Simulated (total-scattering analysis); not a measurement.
# Pair distribution function of glassy 79SiO₂–5Al₂O₃–16CaO (mol %)

The sample is glassy 79SiO₂–5Al₂O₃–16CaO (mol %) at 300 K, 599 atoms in a periodic box. The method: classical molecular dynamics, Morse and Coulomb pair potential with partial charges (Pedone, Malavasi, Menziani, Cormack and Segre, J. Phys. Chem. B 110, 11780 (2006)). The density is 2.59 g/cm³. All curves are averages over 8.0 ps. How it was made: 599 atoms placed at random at 2.37 g/cm³, melted at 4000 K for 8 ps, cooled at 200 K/ps. So fast a quench leaves no time for crystals.

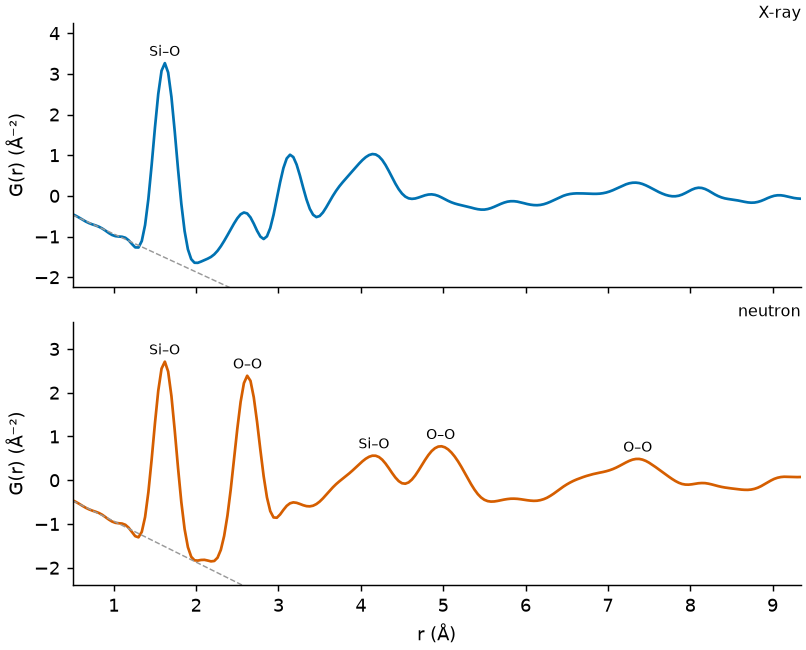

In the X-ray curve the peak at 1.62 Å comes mainly from Si–O pairs. In the neutron curve the peak at 1.62 Å comes mainly from Si–O pairs, that at 2.62 Å from O–O pairs, that at 4.16 Å from Si–O pairs, that at 4.97 Å from O–O pairs and that at 7.36 Å from O–O pairs. X-rays bring out Si–Si (13 % of their weight at Q = 0, 5 % for neutrons), neutrons O–O (51 % against 24 %). At small r no two atoms meet, and G(r) follows −4πρ₀r (dashed) with ρ₀ = 0.0745 atoms per Å³. Measured curves are checked by that slope. The curves include the broadening of a measurement up to Q = 20 Å⁻¹ with a Lorch window.

Unless a measurement is named, the values are calculated.

The run (LAMMPS, dynamics of 33873 steps in all, Ca32Al22Si160O385, 599 atoms) took 1.8 min on 1 thread of Arm Neoverse V1, shared host.
